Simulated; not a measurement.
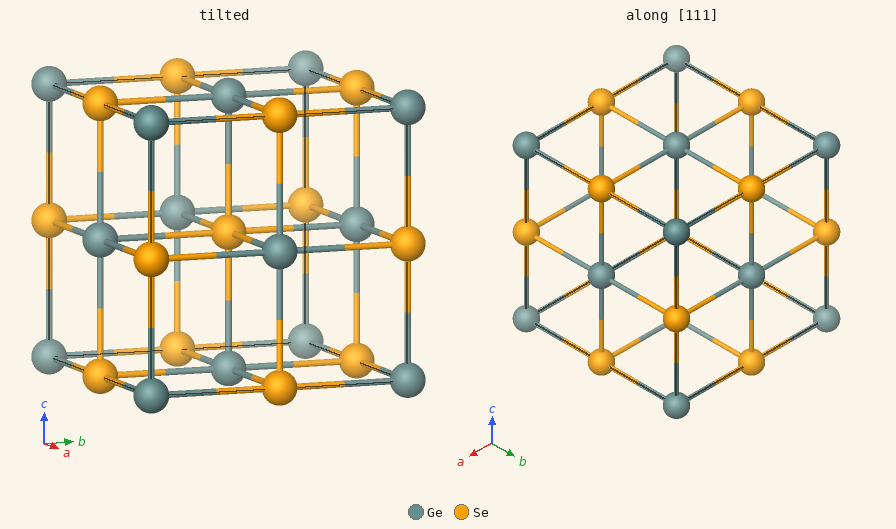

Drawn in the ball-and-stick manner and seen slightly off an axis and along [111]. Thin lines show the conventional unit cell, with boundary atoms drawn in all their periodic places. Cell: a = 5.448 Å, b = 5.448 Å, c = 5.448 Å, α = 90.00°, β = 90.00°, γ = 90.00°.

Describe this structure.

- Composition: GeSe.
- It is face-centred cubic, space group Fm-3m (No. 225).
- It belongs to the family called rock salt (NaCl type).
- Atoms per cell: 8 (4 Ge, 4 Se).
- Each Ge atom is coordinated by six Se in an octahedral arrangement at about 2.7 Å. Each Se has six Ge in an octahedral arrangement at about 2.7 Å.
- The bonds build a three-dimensional framework.

The cell started as a structure listed in the Materials Project. The cell was then strained or its atoms displaced on purpose. It went into a calculation with the program.

At this level of theory the cell isn't at rest (compressed, at 5 GPa), so its distances can differ from those at equilibrium, the more so the softer the solid.

Timing: the PBE+D3(BJ) single point behind this (2 atoms in its input) took 1.2 s (wall time) on one thread (processor not recorded). Launch command: `dft run input.yaml --threads 1 --pin off --max-ram 1228MiB --backend cpu --events-out ev --progress --plain --runs-dir out`. The program was a development build.
